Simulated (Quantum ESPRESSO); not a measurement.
# TiClO seen along its three axes

TiClO, orthorhombic, space group Pmmn (No. 59), a = 3.207 Å, b = 3.956 Å and c = 7.946 Å. This is the relaxed structure, by PBEsol in Quantum ESPRESSO.

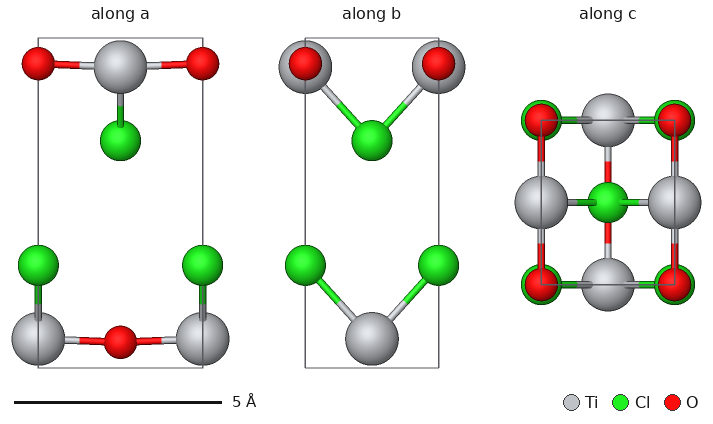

All three outlines are rectangles: b and c (3.96 by 7.95 Å) down a, a and c (3.21 by 7.95 Å) down b and a and b (3.21 by 3.96 Å) down c.

Atoms that lie behind one another merge in such a view: the 14 balls drawn show at 9 places down a, 9 places down b and 9 places down c.

Run time: 8.7 min on 4 MPI ranks of Intel Xeon Platinum 8488C (Sapphire Rapids), shared host (Quantum ESPRESSO's pw.x, cell relaxation, PBEsol, TiClO, 6 atoms, k-mesh 8×7×4, cutoff 544.2 eV).

[This study's Quantum ESPRESSO runs used version 7.5.]
